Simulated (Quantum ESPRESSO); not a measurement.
**PbF2 (Fluorocronite): functionals and potentials for phonons**

How much do the vibrations of PbF2 (Fluorocronite) move from one level of theory to another?

Calculated with Quantum ESPRESSO 7.5; DFT LDA, scalar-relativistic, plane waves, PseudoDojo norm-conserving pseudopotentials.

The database entry behind the starting cell differs from later determinations by our own check (0.1 to 0.3 % short, probably kX units), so it need not match the best structure at ambient conditions.

## Step 1: The starting structure

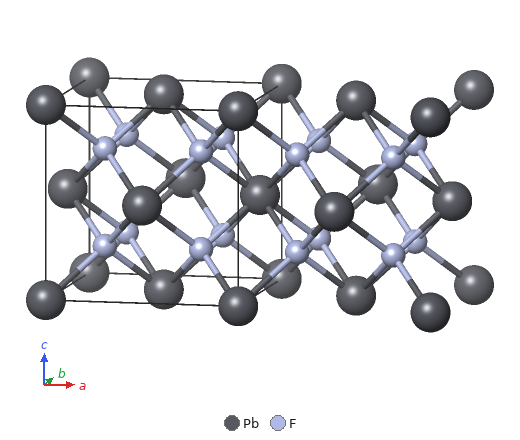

The starting structure, seen slightly off an axis (lead dark grey, fluorine light blue). 2×1×1 cells are drawn. This picture shows the conventional cell, with its axes. Some periodic images of atoms are drawn too.

Coordinates:

```
Pb F
1.0
    -2.96366    0.00000    2.96366
     0.00000    2.96366    2.96366
    -2.96366    2.96366    0.00000
Pb F
1 2
Direct
  0.00000 0.00000 0.00000
  0.75000 0.75000 0.75000
  0.25000 0.25000 0.25000
```

## Step 2: A first look

A cheap run with smearing and empty bands tells whether the crystal has a gap, which decides between fixed occupations and smearing later on.

Input file probe.in:

```
&CONTROL
  calculation = 'scf'
  prefix      = 'x'
  outdir      = './tmp'
  pseudo_dir  = './pseudo'
  tprnfor     = .true.
  tstress     = .true.
  verbosity   = 'high'
/
&SYSTEM
  ibrav       = 2
  celldm(1)   = 11.20101145
  nat         = 3
  ntyp        = 2
  ecutwfc     = 84.0
  occupations = 'smearing'
  smearing    = 'gaussian'
  degauss     = 0.01
/
&ELECTRONS
  conv_thr         = 1.0d-07
  mixing_beta      = 0.7
  electron_maxstep = 100
/
ATOMIC_SPECIES
 Pb    207.2000  Pb.upf
 F      18.9984  F.upf
ATOMIC_POSITIONS crystal
 Pb     0.000000000   0.000000000   0.000000000
 F      0.750000000   0.750000000   0.750000000
 F      0.250000000   0.250000000   0.250000000
K_POINTS automatic
 6 6 6 0 0 0
```

Command:

```
$ OMP_NUM_THREADS=1 mpirun -n 4 pw.x -nk 4 -in probe.in > probe.out
```

Output:

```text
[banners, grids, parts of the stress and lines that vanish by symmetry left out]
Program PWSCF v.7.5
     bravais-lattice index     =            2
     lattice parameter (alat)  =      11.2010  a.u.
[...]
kinetic-energy cutoff     =      84.0000  Ry
     charge density cutoff     =     336.0000  Ry
     scf convergence threshold =      1.0E-07
[...]
Exchange-correlation= SLA  PW   NOGX NOGC
                           (   1   4   0   0   0   0   0)
[...]
48 Sym. Ops., with inversion, found
[...]
(     0          1          0      )
                  (     0          0          1      )
[...]
(  0.0000000  1.0000000  0.0000000 )
                  (  0.0000000  0.0000000  1.0000000 )
[...]
(     1          0         -1      )
                  (     0          0         -1      )
[...]
(     0          1         -1      )
                  (     0          1          0      )
[...]
( -1.0000000  0.0000000  0.0000000 )
                  (  0.0000000  1.0000000  0.0000000 )
[...]
number of k points=    16  Gaussian smearing, width (Ry)=  0.0100
[...]
End of self-consistent calculation
[...]
the Fermi energy is     5.4909 ev
!    total energy              =    -238.99816736 Ry
[...]
convergence has been achieved in   8 iterations
[...]
atom    1 type  1   force =     0.00000000    0.00000000   -0.00000000
     atom    2 type  2   force =     0.00000000   -0.00000000    0.00000000
     atom    3 type  2   force =    -0.00000000    0.00000000   -0.00000000
[...]
Total force =     0.000000     Total SCF correction =     0.000000
[...]
total   stress  (Ry/bohr**3)                   (kbar)     P=      -45.40
[...]
XML data file, charge density, pseudopotentials, collected wavefunctions

   JOB DONE.
```

Elapsed: 3.3 s, on 4 MPI ranks of AMD EPYC 9B45 (Zen 5), shared host.

This step gave:

```yaml
volume_per_atom: 17.35 Å³
pressure: -4.54 GPa
gap_on_the_k_mesh: 4.286 eV
```

A gap of 4.3 eV opens on this mesh, so the crystal is taken as an insulator; the start stands at -4.5 GPa.

## Step 3: Relaxation

The relaxation runs at a cutoff a fifth above that of the response, since stress converges more slowly with the basis than frequencies do. Forces and stress are brought to rest with tight thresholds.

Input file relax.in:

```
&CONTROL
  calculation   = 'vc-relax'
  prefix        = 'x'
  outdir        = './tmp'
  pseudo_dir    = './pseudo'
  tprnfor       = .true.
  tstress       = .true.
  forc_conv_thr = 2.0d-05
  etot_conv_thr = 1.0d-07
  nstep         = 40
/
&SYSTEM
  ibrav       = 2
  celldm(1)   = 11.20101145
  nat         = 3
  ntyp        = 2
  ecutwfc     = 101
  occupations = 'fixed'
  nbnd        = 16
/
&ELECTRONS
  conv_thr         = 1.0d-11
  mixing_beta      = 0.7
  electron_maxstep = 100
/
&IONS
/
&CELL
  press_conv_thr = 0.2
/
ATOMIC_SPECIES
 Pb    207.2000  Pb.upf
 F      18.9984  F.upf
ATOMIC_POSITIONS crystal
 Pb     0.000000000   0.000000000   0.000000000
 F      0.750000000   0.750000000   0.750000000
 F      0.250000000   0.250000000   0.250000000
K_POINTS automatic
 6 6 6 0 0 0
```

Command:

```
$ OMP_NUM_THREADS=1 mpirun -n 4 pw.x -nk 4 -in relax.in > relax.out
```

Output:

```text
[banners, grids, parts of the stress and lines that vanish by symmetry left out]
[banner, memory and clock lines left out]
Program PWSCF v.7.5

[...]
kinetic-energy cutoff     =     101.0000  Ry
     charge density cutoff     =     404.0000  Ry
     scf convergence threshold =      1.0E-11
[...]
energy convergence thresh.=      1.0E-07
     force convergence thresh. =      2.0E-05
     press convergence thresh. =      2.0E-01
     Exchange-correlation= SLA  PW   NOGX NOGC
                           (   1   4   0   0   0   0   0)
[...]
48 Sym. Ops., with inversion, found
[...]
number of k points=    16
[...]
End of self-consistent calculation
[...]
highest occupied, lowest unoccupied level (ev):     4.7813    9.0676
!    total energy              =    -238.99821686 Ry
[...]
convergence has been achieved in  19 iterations
[...]
atom    1 type  1   force =     0.00000000    0.00000000    0.00000000
     atom    2 type  2   force =     0.00000000    0.00000000    0.00000000
     atom    3 type  2   force =     0.00000000    0.00000000   -0.00000000
     Total force =     0.000000     Total SCF correction =     0.000000
[...]
total   stress  (Ry/bohr**3)                   (kbar)     P=      -45.37
[...]
number of bfgs steps    =   0
[...]
CELL_PARAMETERS (alat= 11.20101145)
[...]
ATOMIC_POSITIONS (crystal)
Pb               0.0000000000        0.0000000000        0.0000000000
F                0.7500000000        0.7500000000        0.7500000000
F                0.2500000000        0.2500000000        0.2500000000
[...]
New effective cutoffs (rho, wfc):  410.01  102.57
[...]
End of self-consistent calculation
[...]
highest occupied, lowest unoccupied level (ev):     5.1468    9.4340
!    total energy              =    -239.00027196 Ry
[...]
convergence has been achieved in   7 iterations
[...]
atom    1 type  1   force =     0.00000000    0.00000000   -0.00000000
     atom    2 type  2   force =    -0.00000000    0.00000000    0.00000000
     atom    3 type  2   force =    -0.00000000    0.00000000   -0.00000000
     Total force =     0.000000     Total SCF correction =     0.000000
[...]
total   stress  (Ry/bohr**3)                   (kbar)     P=      -29.21
[...]
number of bfgs steps    =   1
[...]
CELL_PARAMETERS (alat= 11.20101145)
[...]
ATOMIC_POSITIONS (crystal)
Pb              -0.0000000000       -0.0000000000        0.0000000000
[...]
New effective cutoffs (rho, wfc):  419.74  105.01
[...]
End of self-consistent calculation
[...]
highest occupied, lowest unoccupied level (ev):     5.7238   10.0073
!    total energy              =    -239.00152456 Ry
[...]
convergence has been achieved in  10 iterations
[...]
atom    1 type  1   force =     0.00000000    0.00000000    0.00000000
     atom    2 type  2   force =    -0.00000000   -0.00000000    0.00000000
     atom    3 type  2   force =     0.00000000    0.00000000   -0.00000000
     Total force =     0.000000     Total SCF correction =     0.000000
[...]
total   stress  (Ry/bohr**3)                   (kbar)     P=       -0.87
[...]
number of bfgs steps    =   2
[...]
CELL_PARAMETERS (alat= 11.20101145)
[...]
ATOMIC_POSITIONS (crystal)
[...]
New effective cutoffs (rho, wfc):  420.04  105.08
[...]
End of self-consistent calculation
[...]
highest occupied, lowest unoccupied level (ev):     5.7416   10.0249
!    total energy              =    -239.00152553 Ry
[...]
convergence has been achieved in   7 iterations
[...]
atom    1 type  1   force =    -0.00000000   -0.00000000    0.00000000
     atom    2 type  2   force =    -0.00000000   -0.00000000    0.00000000
     atom    3 type  2   force =     0.00000000    0.00000000   -0.00000000
     Total force =     0.000000     Total SCF correction =     0.000000
[...]
total   stress  (Ry/bohr**3)                   (kbar)     P=        0.06
[...]
number of bfgs steps    =   3
[...]
small trust_radius: resetting bfgs history
[...]
CELL_PARAMETERS (alat= 11.20101145)
[...]
ATOMIC_POSITIONS (crystal)
[...]
New effective cutoffs (rho, wfc):  420.03  105.08
[...]
End of self-consistent calculation
[...]
highest occupied, lowest unoccupied level (ev):     5.7411   10.0244
!    total energy              =    -239.00152553 Ry
[...]
convergence has been achieved in   5 iterations
[...]
atom    1 type  1   force =     0.00000000    0.00000000   -0.00000000
     atom    2 type  2   force =     0.00000000    0.00000000    0.00000000
     atom    3 type  2   force =    -0.00000000   -0.00000000   -0.00000000
     Total force =     0.000000     Total SCF correction =     0.000000
[...]
total   stress  (Ry/bohr**3)                   (kbar)     P=        0.03
[...]
bfgs converged in   5 scf cycles and   4 bfgs steps
[...]
End of BFGS Geometry Optimization
     Final enthalpy           =    -239.0015255339 Ry
     File ./tmp/x.bfgs deleted, as requested
[...]
CELL_PARAMETERS (alat= 11.20101145)
[...]
ATOMIC_POSITIONS (crystal)
[...]
F                0.7500000000        0.7500000000        0.7500000000
F                0.2500000000        0.2500000000        0.2500000000
[...]
Final scf calculation at the relaxed structure.
[...]
kinetic-energy cutoff     =     101.0000  Ry
     charge density cutoff     =     404.0000  Ry
     scf convergence threshold =      1.0E-13
[...]
press convergence thresh. =      2.0E-01
     Exchange-correlation= SLA  PW   NOGX NOGC
                           (   1   4   0   0   0   0   0)
[...]
48 Sym. Ops., with inversion, found
[...]
number of k points=    16
[...]
End of self-consistent calculation
[...]
highest occupied, lowest unoccupied level (ev):     5.7411   10.0244
!    total energy              =    -239.00151640 Ry
[...]
convergence has been achieved in  15 iterations
[...]
atom    1 type  1   force =    -0.00000000   -0.00000000    0.00000000
     atom    2 type  2   force =    -0.00000000   -0.00000000    0.00000000
     atom    3 type  2   force =     0.00000000    0.00000000   -0.00000000
     Total force =     0.000000     Total SCF correction =     0.000000
[...]
total   stress  (Ry/bohr**3)                   (kbar)     P=       -0.00
[...]
XML data file, charge density, pseudopotentials, collected wavefunctions
```

Elapsed: 19 s, on 4 MPI ranks; 74 s of CPU time.

Step by step:

```csv
step,energy less that of the first step (eV),largest force (eV/Å),pressure (GPa),volume (Å³)
1,0.0000,0.0000,-4.54,52.06
2,-0.0280,0.0000,-2.92,50.87
3,-0.0450,0.0000,-0.09,49.11
4,-0.0450,0.0000,0.01,49.06
5,-0.0450,0.0000,0.00,49.06
6,-0.0449,0.0000,0.00,49.06
```

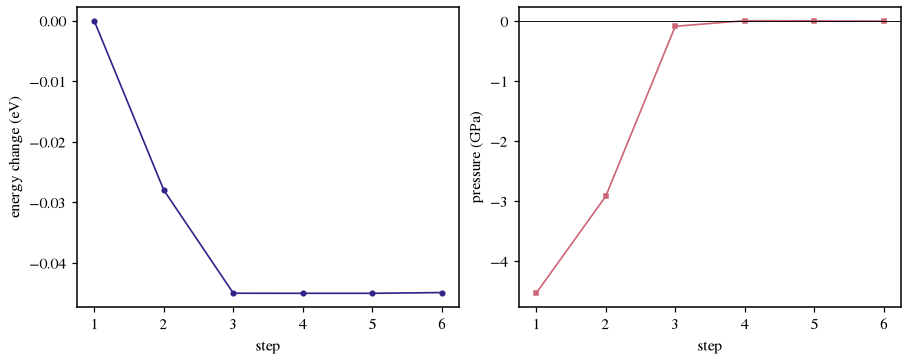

Energy and pressure along the relaxation.

```csv
"conventional cell, symmetrised",before,after,change
a (Å),5.927,5.811,-2.0 %
b (Å),5.927,5.811,-2.0 %
c (Å),5.927,5.811,-2.0 %
volume (Å³/atom),17.35,16.35,-5.8 %
```

The relaxed structure:

```cif
data_structure
_symmetry_space_group_name_H-M 'P 1'
_symmetry_Int_Tables_number 1
_cell_length_a 4.1090
_cell_length_b 4.1090
_cell_length_c 4.1090
_cell_angle_alpha 60.000
_cell_angle_beta 60.000
_cell_angle_gamma 60.000
_cell_volume 49.06
loop_
_atom_site_label
_atom_site_type_symbol
_atom_site_fract_x
_atom_site_fract_y
_atom_site_fract_z
_atom_site_occupancy
Pb1 Pb 0.00000 0.00000 0.00000 1
F2 F 0.75000 0.75000 0.75000 1
F3 F 0.25000 0.25000 0.25000 1
```

The last row of the table of steps is pw.x's closing run on a basis chosen anew for the final cell, so its energy can jump.

This step gave:

```yaml
volume_per_atom: 16.35 Å³
pressure: 0 GPa
gap_on_the_k_mesh: 4.283 eV
```

The volume changes by -5.8 % from the cell with which this run began.

## Step 4: Ground state

The response is built on this ground state, so it is converged far tighter than an energy would need. With a gap, occupations are fixed, which also allows the response to an electric field.

Input file scf.in:

```
&CONTROL
  calculation = 'scf'
  prefix      = 'x'
  outdir      = './tmp'
  pseudo_dir  = './pseudo'
  tprnfor     = .true.
  tstress     = .true.
/
&SYSTEM
  ibrav       = 2
  celldm(1)   = 10.98130646
  nat         = 3
  ntyp        = 2
  ecutwfc     = 84.0
  occupations = 'fixed'
  nbnd        = 16
/
&ELECTRONS
  conv_thr         = 1.0d-12
  mixing_beta      = 0.7
  electron_maxstep = 100
/
ATOMIC_SPECIES
 Pb    207.2000  Pb.upf
 F      18.9984  F.upf
ATOMIC_POSITIONS crystal
 Pb     0.000000000   0.000000000   0.000000000
 F      0.750000000   0.750000000   0.750000000
 F      0.250000000   0.250000000   0.250000000
K_POINTS automatic
 8 8 8 0 0 0
```

Command:

```
$ OMP_NUM_THREADS=1 mpirun -n 4 pw.x -nk 4 -in scf.in > scf.out
```

Output:

```text
[banners, grids, parts of the stress and lines that vanish by symmetry left out]
[banner, memory and clock lines left out]
Program PWSCF v.7.5

[...]
kinetic-energy cutoff     =      84.0000  Ry
     charge density cutoff     =     336.0000  Ry
     scf convergence threshold =      1.0E-12
[...]
Exchange-correlation= SLA  PW   NOGX NOGC
                           (   1   4   0   0   0   0   0)
[...]
48 Sym. Ops., with inversion, found
[...]
number of k points=    29
[...]
End of self-consistent calculation
[...]
highest occupied, lowest unoccupied level (ev):     5.7715   10.0244
!    total energy              =    -239.00146687 Ry
[...]
convergence has been achieved in  14 iterations
[...]
atom    1 type  1   force =    -0.00000000    0.00000000   -0.00000000
     atom    2 type  2   force =     0.00000000    0.00000000    0.00000000
     atom    3 type  2   force =     0.00000000    0.00000000    0.00000000
     Total force =     0.000000     Total SCF correction =     0.000000
[...]
total   stress  (Ry/bohr**3)                   (kbar)     P=       -0.06
[...]
XML data file, charge density, pseudopotentials, collected wavefunctions
```

Elapsed: 5.9 s, on 4 MPI ranks.

Read from the output:

```yaml
pressure: -0.006000 GPa
gap_on_the_k_mesh: 4.253 eV
```

The cell stands at -0.0060 GPa, close enough for phonons.

[end of part 1 of 5]

[Host names and launcher messages were left out of these logs when they were recorded.]

[Logs are printed without paths, hosts, clocks, repeated set-up lines and the standing remarks that a program may print on its own settings, such as how far it seeks lower states.]

[Hosts, paths, dates, database ids (printed as entryN), source tags and the programs' standing remarks are cut or masked in the printed files.]
